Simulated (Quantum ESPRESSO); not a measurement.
**Strain and the band edges of AgI (Iodargyrite)**

Wanted: volume and shear deformation potentials of AgI (Iodargyrite), with elastic constants from the same runs.

Program: Quantum ESPRESSO 7.5. Level of theory: DFT PBEsol, scalar-relativistic, plane waves, PseudoDojo norm-conserving pseudopotentials. Results are calculated unless marked as measured.

The database entry behind the starting cell is an old determination (1935), so it need not match the best structure at ambient conditions.

### 1. Starting point

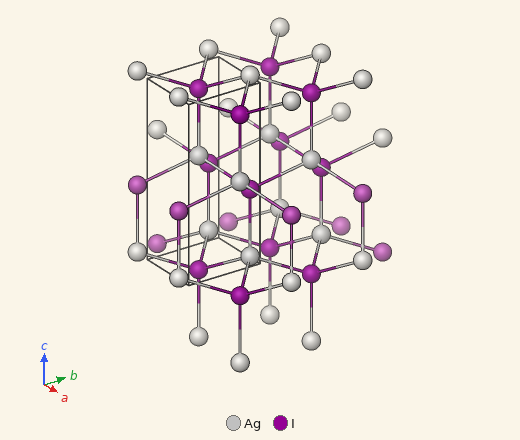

The starting structure, seen slightly off an axis (silver light grey, iodine purple). 2×2×1 cells are drawn. Some periodic images of atoms are drawn too.

Structure file:

```cif
data_structure
_symmetry_space_group_name_H-M 'P 1'
_symmetry_Int_Tables_number 1
_cell_length_a 4.5900
_cell_length_b 4.5900
_cell_length_c 7.5200
_cell_angle_alpha 90.000
_cell_angle_beta 90.000
_cell_angle_gamma 120.000
_cell_volume 137.21
loop_
_atom_site_label
_atom_site_type_symbol
_atom_site_fract_x
_atom_site_fract_y
_atom_site_fract_z
_atom_site_occupancy
Ag1 Ag 0.66667 0.33333 0.63000 1
Ag2 Ag 0.33333 0.66667 0.13000 1
I3 I 0.66667 0.33333 0.00000 1
I4 I 0.33333 0.66667 0.50000 1
```

### 2. Ground state

The self-consistent density of the unstrained cell, on which its band runs build.

scf.in

```
&control
   calculation = 'scf'
   prefix = 'x'
   outdir = './tmp'
   pseudo_dir = './pseudo'
   tprnfor = .true.
   tstress = .true.
/
&system
   ibrav = 0
   nat = 4
   ntyp = 2
   ecutwfc = 82.0
   occupations = 'fixed'
   nbnd = 28
/
&electrons
   conv_thr = 1.0d-12
   mixing_beta = 0.7
   electron_maxstep = 100
/
ATOMIC_SPECIES
 Ag    107.8682  Ag.upf
 I     126.9045  I.upf
CELL_PARAMETERS angstrom
     4.590000000    0.000000000    0.000000000
    -2.295000000    3.975057000    0.000000000
     0.000000000    0.000000000    7.520000000
ATOMIC_POSITIONS crystal
 Ag     0.666667000   0.333333000   0.630000000
 Ag     0.333333000   0.666667000   0.130000000
 I      0.666667000   0.333333000   0.000000000
 I      0.333333000   0.666667000   0.500000000
K_POINTS automatic
 9 9 4 0 0 0
```

Run with:

```bash
$ OMP_NUM_THREADS=1 mpirun -n 4 pw.x -nk 4 -in scf.in > scf.out
```

The program printed:

```text
Program PWSCF v.7.5

     This program is part of the open-source Quantum ESPRESSO suite
     for quantum simulation of materials; please cite
         "P. Giannozzi et al., J. Phys.:Condens. Matter 21 395502 (2009);
         "P. Giannozzi et al., J. Phys.:Condens. Matter 29 465901 (2017);
         "P. Giannozzi et al., J. Chem. Phys. 152 154105 (2020);
     in publications or presentations arising from this work. More details at

     Message from routine setup:
[...]
Total force =     0.006354     Total SCF correction =     0.000000

     Computing stress (Cartesian axis) and pressure

          total   stress  (Ry/bohr**3)                   (kbar)     P=       -6.43
  -0.00005479  -0.00000000  -0.00000000           -8.06       -0.00       -0.00
  -0.00000000  -0.00005479  -0.00000000           -0.00       -8.06       -0.00
  -0.00000000  -0.00000000  -0.00002150           -0.00       -0.00       -3.16

     Writing all to output data dir ./tmp/x.save/ :
     XML data file, charge density, pseudopotentials, collected wavefunctions

   JOB DONE.
[key lines of the parts left out:]
!    total energy              =    -671.45093989 Ry
convergence has been achieved in  11 iterations
```

Run time: 37 s. Hardware: 4 MPI ranks of Intel Xeon 6975P-C (Granite Rapids), shared host; peak memory 0.2 GiB.

Numbers from this step:

```
free energy                  : -9135.5554 eV
energy per atom              : -2283.8889 eV
volume per atom              : 34.30 Å³
pressure                     : -0.6427 GPa
gap on the ground-state mesh : 1.237 eV
```

At this level the gap is 1.24 eV on the k-mesh of the self-consistent run, which can miss the band edges.

### 3. Effective masses

Central differences along 13 directions give the curvature at each extremum. Two step lengths are used, which the caption names.

bands.in

```
&control
  verbosity = 'high'
   calculation = 'bands'
   prefix = 'x'
   outdir = './tmp'
   pseudo_dir = './pseudo'
/
&system
  nbnd = 36
   ibrav = 0
   nat = 4
   ntyp = 2
   ecutwfc = 82.0
   occupations = 'fixed'
/
&electrons
  diago_full_acc = .true.
  diago_thr_init = 1.0d-9
   conv_thr = 1.0d-12
   mixing_beta = 0.7
   electron_maxstep = 100
/
ATOMIC_SPECIES
 Ag    107.8682  Ag.upf
 I     126.9045  I.upf
CELL_PARAMETERS angstrom
     4.590000000    0.000000000    0.000000000
    -2.295000000    3.975057000    0.000000000
     0.000000000    0.000000000    7.520000000
ATOMIC_POSITIONS crystal
 Ag     0.666667000   0.333333000   0.630000000
 Ag     0.333333000   0.666667000   0.130000000
 I      0.666667000   0.333333000   0.000000000
 I      0.333333000   0.666667000   0.500000000
K_POINTS crystal
 106
   0.000000000  0.000000000  0.000000000 1
   0.005844170 -0.002922085  0.000000000 1
   0.000000000  0.005061200  0.000000000 1
   0.000000000  0.000000000  0.009574761 1
   0.004132452  0.001512583  0.000000000 1
   0.004132452 -0.005645035  0.000000000 1
   0.004132452 -0.002066226  0.006770379 1
   0.004132452 -0.002066226 -0.006770379 1
      [... 98 more points cut here ...]
```

Run with:

```bash
$ OMP_NUM_THREADS=1 mpirun -n 4 pw.x -nk 4 -in bands.in > bands.out
```

The program printed:

```text
[banner, memory and clock lines left out]
Program PWSCF v.7.5

     Atomic positions and unit cell read from directory:
     ./tmp/x.save/

     Message from routine setup:
     using ibrav=0 with symmetry is DISCOURAGED, use correct ibrav instead

     G-vector sticks info

     bravais-lattice index     =            0
     lattice parameter (alat)  =       8.6738  a.u.
     unit-cell volume          =     925.9137 (a.u.)^3
     number of atoms/cell      =            4
     number of atomic types    =            2
     number of electrons       =        52.00
[...]
12.1273  12.7075  14.1307  14.1356

          k = 0.0000 0.0058 0.0000 ( 11601 PWs)   bands (ev):

[...]
12.1273  12.7075  14.1307  14.1356

          k = 0.0000 0.0000 0.0058 ( 11597 PWs)   bands (ev):

[...]
12.1264  12.7067  14.1367  14.1368

     [... levels at further points cut ...]
          k = 0.0127-0.0127-0.0127 ( 11604 PWs)   bands (ev):

[...]
2.3734   2.3736   2.4655   2.4661   2.5506   4.7158   4.7206   5.4272
     5.4626   5.4724   6.7333   8.0721  11.1844  11.1990  11.3270  12.1184
    12.1298  12.6980  14.0972  14.1337

     XML data file, pseudopotentials, collected wavefunctions
```

The job ended after 50 s (4 MPI ranks; peak memory 0.12 GiB).

This step gave:

| Property | Result |
| --- | --- |
| gap | 1.237 eV |
| least direct gap at the extrema | 1.237 eV |

Principal masses from central differences at 0.008 and 0.03 1/Å; none where several bands meet, where no mass tensor could be fitted or where the gap at the point is too small for a parabola; 0.04 and 0.08 1/Å away from Γ, extrapolated to zero step, since the plane-wave count jumps with k. Band extrema:

```tsv
band	point	k1	k2	k3	valleys in the zone	degeneracy	E - E_VBM (eV)	direct gap there (eV)	m1 (m_e)	m2 (m_e)	m3 (m_e)	DOS mass of one valley (m_e)	conductivity mass (m_e)	non-parabolicity (1/eV)
conduction	Γ	0	0	0	1	1	1.237	1.237	0.146	0.162	0.162	0.157	0.156	-
valence	Γ	0	0	0	1	2	0	1.237	-	-	-	-	-	-
```

The refined gap is 1.237 eV, within a few meV of the value on the ground-state mesh. Spin–orbit coupling is left out, and with these heavy atoms it can move the edges and change the masses.

### 4. Ground state of the strained cell: uniform, +1 %

Uniform scaling of the cell gives the volume potentials and the stiffness against it.

The cell differs from the one that the last finished run ended in (a 4.590 → 4.636 Å, b 4.590 → 4.636 Å, c 7.520 → 7.595 Å).

relax.in

```
&control
   calculation = 'relax'
   prefix = 'x'
   outdir = './tmp'
   pseudo_dir = './pseudo'
   tprnfor = .true.
   tstress = .true.
   forc_conv_thr = 1.5d-04
   etot_conv_thr = 1.0d-06
   nstep = 40
/
&system
   ibrav = 0
   nat = 4
   ntyp = 2
   ecutwfc = 82.0
   occupations = 'fixed'
   nbnd = 28
/
&electrons
   conv_thr = 1.0d-10
   mixing_beta = 0.7
   electron_maxstep = 100
/
&ions
/
ATOMIC_SPECIES
 Ag    107.8682  Ag.upf
 I     126.9045  I.upf
CELL_PARAMETERS angstrom
     4.635900000    0.000000000    0.000000000
    -2.317950000    4.014807570    0.000000000
     0.000000000    0.000000000    7.595200000
ATOMIC_POSITIONS crystal
 Ag     0.666667000   0.333333000   0.630000000
 Ag     0.333333000   0.666667000   0.130000000
 I      0.666667000   0.333333000   0.000000000
 I      0.333333000   0.666667000   0.500000000
K_POINTS automatic
 6 6 4 0 0 0
```

Run with:

```bash
$ OMP_NUM_THREADS=1 mpirun -n 4 pw.x -nk 4 -in relax.in > relax.out
```

The program printed:

```text
[banner, memory and clock lines left out]
Program PWSCF v.7.5

     Message from routine setup:
     using ibrav=0 with symmetry is DISCOURAGED, use correct ibrav instead

     G-vector sticks info

     bravais-lattice index     =            0
     lattice parameter (alat)  =       8.7606  a.u.
     unit-cell volume          =     953.9698 (a.u.)^3
     number of atoms/cell      =            4
     number of atomic types    =            2
     number of electrons       =        52.00
[...]
bfgs converged in   8 scf cycles and   7 bfgs steps
     (criteria: energy <  1.0E-06 Ry, force <  1.5E-04 Ry/Bohr)

     End of BFGS Geometry Optimization

     Final energy             =    -671.4490859979 Ry

     File ./tmp/x.bfgs deleted, as requested
Begin final coordinates

ATOMIC_POSITIONS (crystal)
[...]
I                0.6666670000        0.3333330000        0.0022862615
I                0.3333330000        0.6666670000        0.5022862615
End final coordinates

     XML data file, charge density, pseudopotentials, collected wavefunctions
[key lines of the parts left out:]
!    total energy              =    -671.44908600 Ry
convergence has been achieved in   6 iterations
```

The job ended after 2.1 min (4 MPI ranks; peak memory 0.19 GiB).

Relaxation path:

```tsv
step	energy less that of the first step (eV)	largest force (eV/Å)
1	0.0000	0.0706
2	-0.0004	0.0642
3	-0.0008	0.0572
4	-0.0013	0.0469
5	-0.0018	0.0321
6	-0.0023	0.0110
7	-0.0024	0.0005
8	-0.0024	0.0000
```

The atoms that moved most (Å):

```tsv
atom	dx	dy	dz	length
I3	0.000	0.000	0.017	0.017
Ag2	0.000	0.000	-0.017	0.017
Ag1	0.000	0.000	-0.017	0.017
I4	0.000	0.000	0.017	0.017
```

Final coordinates:

```cif
data_structure
_symmetry_space_group_name_H-M 'P 1'
_symmetry_Int_Tables_number 1
_cell_length_a 4.6359
_cell_length_b 4.6359
_cell_length_c 7.5952
_cell_angle_alpha 90.000
_cell_angle_beta 90.000
_cell_angle_gamma 120.000
_cell_volume 141.36
loop_
_atom_site_label
_atom_site_type_symbol
_atom_site_fract_x
_atom_site_fract_y
_atom_site_fract_z
_atom_site_occupancy
Ag1 Ag 0.66667 0.33333 0.62771 1
Ag2 Ag 0.33333 0.66667 0.12771 1
I3 I 0.66667 0.33333 0.00229 1
I4 I 0.33333 0.66667 0.50229 1
```

From the first step to the last the energy fell by 0.002 eV, and the largest move was 0.017 Å (I3 and 3 other atoms alike).

### 5. Strained cell: uniform, +1 %

The levels at the band extrema in this cell.

bands.in

```
&control
  verbosity = 'high'
   calculation = 'bands'
   prefix = 'x'
   outdir = './tmp'
   pseudo_dir = './pseudo'
/
&system
  nbnd = 34
   ibrav = 0
   nat = 4
   ntyp = 2
   ecutwfc = 82.0
   occupations = 'fixed'
/
&electrons
  diago_full_acc = .true.
  diago_thr_init = 1.0d-9
   conv_thr = 1.0d-10
   mixing_beta = 0.7
   electron_maxstep = 100
/
ATOMIC_SPECIES
 Ag    107.8682  Ag.upf
 I     126.9045  I.upf
CELL_PARAMETERS angstrom
     4.635900000    0.000000000    0.000000000
    -2.317950000    4.014807570    0.000000000
     0.000000000    0.000000000    7.595200000
ATOMIC_POSITIONS crystal
 Ag     0.666667000   0.333333000   0.627713738
 Ag     0.333333000   0.666667000   0.127713738
 I      0.666667000   0.333333000   0.002286262
 I      0.333333000   0.666667000   0.502286262
K_POINTS crystal
 2
   0.000000000  0.000000000  0.000000000 1
   0.000000000  0.000000000  0.000000000 1
```

Run with:

```bash
$ OMP_NUM_THREADS=1 mpirun -n 4 pw.x -nk 4 -in bands.in > bands.out
```

The program printed:

```text
[banner, memory and clock lines left out]
Program PWSCF v.7.5

     Atomic positions and unit cell read from directory:
     ./tmp/x.save/

     Message from routine setup:
     using ibrav=0 with symmetry is DISCOURAGED, use correct ibrav instead

     Message from routine divide_et_impera:
     suboptimal parallelization: some nodes have no k-points

     G-vector sticks info

     bravais-lattice index     =            0
     lattice parameter (alat)  =       8.7606  a.u.
     unit-cell volume          =     953.9698 (a.u.)^3
     number of atoms/cell      =            4
[...]
End of band structure calculation

          k = 0.0000 0.0000 0.0000 ( 11993 PWs)   bands (ev):

   -85.3017 -85.3017 -48.8380 -48.8377 -48.8377 -48.8377 -48.8376 -48.8376
    -7.6098  -7.3413   1.0559   1.0609   1.0610   1.0939   1.1950   1.1950
     2.1067   2.1067   2.1973   2.1973   2.2862   4.4096   4.4096   5.0197
[...]
11.7288  12.2220

          k = 0.0000 0.0000 0.0000 ( 11993 PWs)   bands (ev):

[...]
2.1067   2.1067   2.1973   2.1973   2.2862   4.4096   4.4096   5.0197
     5.0868   5.0869   6.3172   7.6440  10.8399  10.8400  10.9679  11.7288
    11.7288  12.2220

     XML data file, pseudopotentials, collected wavefunctions
```

Wall time 3 s (4 MPI ranks); peak memory 0.19 GiB; 11 s of CPU time.

From the highest filled level of the list; bands 1 to 26 are filled. Levels at the listed points:

```tsv
k1	k2	k3	band 24 (eV)	band 25 (eV)	band 26 (eV)	band 27 (eV)	band 28 (eV)	band 29 (eV)
0	0	0	-0.0671	0	0	1.23	2.557	5.753
0	0	0	-0.0671	0	0	1.23	2.557	5.753
```

### 6. Ground state of the strained cell: uniform, -1 %

The same strain reversed: the difference of the two runs gives the linear term.

The cell differs from the one that the last finished run ended in (a 4.636 → 4.544 Å, b 4.636 → 4.544 Å, c 7.595 → 7.445 Å).

relax.in, as its differences from that of step 4:

```diff
@@ -30,5 +30,5 @@
 CELL_PARAMETERS angstrom
-     4.635900000    0.000000000    0.000000000
-    -2.317950000    4.014807570    0.000000000
-     0.000000000    0.000000000    7.595200000
+     4.544100000    0.000000000    0.000000000
+    -2.272050000    3.935306430    0.000000000
+     0.000000000    0.000000000    7.444800000
 ATOMIC_POSITIONS crystal
```

Run with:

```bash
$ OMP_NUM_THREADS=1 mpirun -n 4 pw.x -nk 4 -in relax.in > relax.out
```

The program printed:

```text
[banner, memory and clock lines left out]
Program PWSCF v.7.5

     Message from routine setup:
     using ibrav=0 with symmetry is DISCOURAGED, use correct ibrav instead

     G-vector sticks info

     bravais-lattice index     =            0
     lattice parameter (alat)  =       8.5871  a.u.
     unit-cell volume          =     898.4131 (a.u.)^3
     number of atoms/cell      =            4
     number of atomic types    =            2
     number of electrons       =        52.00
[...]
bfgs converged in   7 scf cycles and   6 bfgs steps
     (criteria: energy <  1.0E-06 Ry, force <  1.5E-04 Ry/Bohr)

     End of BFGS Geometry Optimization

     Final energy             =    -671.4512355470 Ry

     File ./tmp/x.bfgs deleted, as requested
Begin final coordinates

ATOMIC_POSITIONS (crystal)
[...]
I                0.6666670000        0.3333330000        0.0021223069
I                0.3333330000        0.6666670000        0.5021223069
End final coordinates

     XML data file, charge density, pseudopotentials, collected wavefunctions
[key lines of the parts left out:]
!    total energy              =    -671.45123555 Ry
convergence has been achieved in   6 iterations
```

Run time: 1.7 min. Hardware: 4 MPI ranks; peak memory 0.19 GiB.

The steps of the relaxation:

```tsv
step	energy less that of the first step (eV)	largest force (eV/Å)
1	0.0000	0.0918
2	-0.0006	0.0801
3	-0.0013	0.0674
4	-0.0020	0.0488
5	-0.0026	0.0221
6	-0.0028	0.0010
7	-0.0028	0.0000
```

The atoms that moved most (Å):

```tsv
atom	dx	dy	dz	length
Ag1	0.000	0.000	-0.016	0.016
I4	0.000	0.000	0.016	0.016
I3	0.000	0.000	0.016	0.016
Ag2	0.000	0.000	-0.016	0.016
```

The relaxed structure:

```xyz
4
Lattice="4.5441 0.0000 0.0000 -2.2721 3.9353 0.0000 0.0000 0.0000 7.4448" Properties=species:S:1:pos:R:3 pbc="T T T"
Ag    2.2721    1.3118    4.6744
Ag    0.0000    2.6235    0.9520
I     2.2721    1.3118    0.0158
I     0.0000    2.6235    3.7382
```

The relaxation ends 0.7 meV an atom lower, with a largest force of 2.4e-5 eV/Å.

### 7. Strained cell: uniform, -1 %

bands.in

```
&control
  verbosity = 'high'
   calculation = 'bands'
   prefix = 'x'
   outdir = './tmp'
   pseudo_dir = './pseudo'
/
&system
  nbnd = 34
   ibrav = 0
   nat = 4
   ntyp = 2
   ecutwfc = 82.0
   occupations = 'fixed'
/
&electrons
  diago_full_acc = .true.
  diago_thr_init = 1.0d-9
   conv_thr = 1.0d-10
   mixing_beta = 0.7
   electron_maxstep = 100
/
ATOMIC_SPECIES
 Ag    107.8682  Ag.upf
 I     126.9045  I.upf
CELL_PARAMETERS angstrom
     4.544100000    0.000000000    0.000000000
    -2.272050000    3.935306430    0.000000000
     0.000000000    0.000000000    7.444800000
ATOMIC_POSITIONS crystal
 Ag     0.666667000   0.333333000   0.627877693
 Ag     0.333333000   0.666667000   0.127877693
 I      0.666667000   0.333333000   0.002122307
 I      0.333333000   0.666667000   0.502122307
K_POINTS crystal
 2
   0.000000000  0.000000000  0.000000000 1
   0.000000000  0.000000000  0.000000000 1
```

Run with:

```bash
$ OMP_NUM_THREADS=1 mpirun -n 4 pw.x -nk 4 -in bands.in > bands.out
```

The program printed:

```text
[banner, memory and clock lines left out]
Program PWSCF v.7.5

     Atomic positions and unit cell read from directory:
     ./tmp/x.save/

     Message from routine setup:
     using ibrav=0 with symmetry is DISCOURAGED, use correct ibrav instead

     Message from routine divide_et_impera:
     suboptimal parallelization: some nodes have no k-points

     G-vector sticks info

     bravais-lattice index     =            0
     lattice parameter (alat)  =       8.5871  a.u.
     unit-cell volume          =     898.4131 (a.u.)^3
     number of atoms/cell      =            4
[...]
End of band structure calculation

          k = 0.0000 0.0000 0.0000 ( 11321 PWs)   bands (ev):

   -84.7286 -84.7285 -48.2657 -48.2653 -48.2647 -48.2647 -48.2646 -48.2646
    -7.1289  -6.8103   1.5081   1.5133   1.5194   1.5195   1.6657   1.6657
     2.6530   2.6530   2.7580   2.7580   2.8631   5.1402   5.1402   5.8278
[...]
12.5036  13.1825

          k = 0.0000 0.0000 0.0000 ( 11321 PWs)   bands (ev):

[...]
2.6530   2.6530   2.7580   2.7580   2.8631   5.1402   5.1402   5.8278
     5.9041   5.9041   7.1309   8.4225  11.5586  11.5587  11.6852  12.5036
    12.5036  13.1825

     XML data file, pseudopotentials, collected wavefunctions
```

Elapsed: 2.7 s, on 4 MPI ranks; peak memory 0.19 GiB; 10 s of CPU time.

From the highest filled level of the list; bands 1 to 26 are filled. Levels at the listed points:

```tsv
k1	k2	k3	band 24 (eV)	band 25 (eV)	band 26 (eV)	band 27 (eV)	band 28 (eV)	band 29 (eV)
0	0	0	-0.0763	0	0	1.227	2.518	5.655
0	0	0	-0.0763	0	0	1.227	2.518	5.655
```

### 8. Ground state of the strained cell: along x, +1 %

A stretch along x gives the potentials and stresses for that axis.

The cell differs from the one that the last finished run ended in (a 4.544 → 4.636 Å, b 4.544 → 4.602 Å, c 7.445 → 7.520 Å, γ 120.0 → 120.2°).

relax.in, as its differences from that of step 6:

```diff
@@ -30,5 +30,5 @@
 CELL_PARAMETERS angstrom
-     4.544100000    0.000000000    0.000000000
-    -2.272050000    3.935306430    0.000000000
-     0.000000000    0.000000000    7.444800000
+     4.635900000    0.000000000    0.000000000
+    -2.317950000    3.975057000    0.000000000
+     0.000000000    0.000000000    7.520000000
 ATOMIC_POSITIONS crystal
```

Run with:

```bash
$ OMP_NUM_THREADS=1 mpirun -n 4 pw.x -nk 4 -in relax.in > relax.out
```

The program printed:

```text
[banner, memory and clock lines left out]
Program PWSCF v.7.5

     Message from routine setup:
     using ibrav=0 with symmetry is DISCOURAGED, use correct ibrav instead

     G-vector sticks info

     bravais-lattice index     =            0
     lattice parameter (alat)  =       8.7606  a.u.
     unit-cell volume          =     935.1728 (a.u.)^3
     number of atoms/cell      =            4
     number of atomic types    =            2
     number of electrons       =        52.00
[...]
bfgs converged in   7 scf cycles and   6 bfgs steps
     (criteria: energy <  1.0E-06 Ry, force <  1.5E-04 Ry/Bohr)

     End of BFGS Geometry Optimization

     Final energy             =    -671.4505617888 Ry

     File ./tmp/x.bfgs deleted, as requested
Begin final coordinates

ATOMIC_POSITIONS (crystal)
[...]
I                0.6676628935        0.3353247869        0.0028673799
I                0.3323371065        0.6646752131        0.5028673799
End final coordinates

     XML data file, charge density, pseudopotentials, collected wavefunctions
[key lines of the parts left out:]
!    total energy              =    -671.45056179 Ry
convergence has been achieved in   6 iterations
```

The job ended after 3 min (4 MPI ranks; peak memory 0.21 GiB; 12 min of CPU time).

Relaxation path:

```tsv
step	energy less that of the first step (eV)	largest force (eV/Å)
1	0.0000	0.1068
2	-0.0009	0.0958
3	-0.0017	0.0838
4	-0.0028	0.0663
5	-0.0039	0.0410
6	-0.0046	0.0053
7	-0.0046	0.0012
```

The atoms that moved most (Å):

```tsv
atom	dx	dy	dz	length
I3	0.000	0.008	0.022	0.023
I4	0.000	-0.008	0.022	0.023
Ag2	0.000	-0.006	-0.022	0.022
Ag1	0.000	0.006	-0.022	0.022
```

The relaxed structure:

```xyz
4
Lattice="4.6359 0.0000 0.0000 -2.3180 3.9751 0.0000 0.0000 0.0000 7.5200" Properties=species:S:1:pos:R:3 pbc="T T T"
Ag    2.3180    1.3308    4.7160
Ag    0.0000    2.6442    0.9560
I     2.3180    1.3329    0.0216
I     0.0000    2.6421    3.7816
```

The relaxation ends 1.2 meV an atom lower, with a largest force of 0.0012 eV/Å.

(Continued in part 2 of 2.)

[Launcher and loader lines and one remark on files are left out of these logs.]

[Logs are printed without paths, hosts, clocks, repeated set-up lines and the standing remarks that a program may print on its own settings, such as how far it seeks lower states.]

[Hosts, paths, dates, database ids (printed as entryN), source tags and the programs' standing remarks are cut or masked in the printed files.]
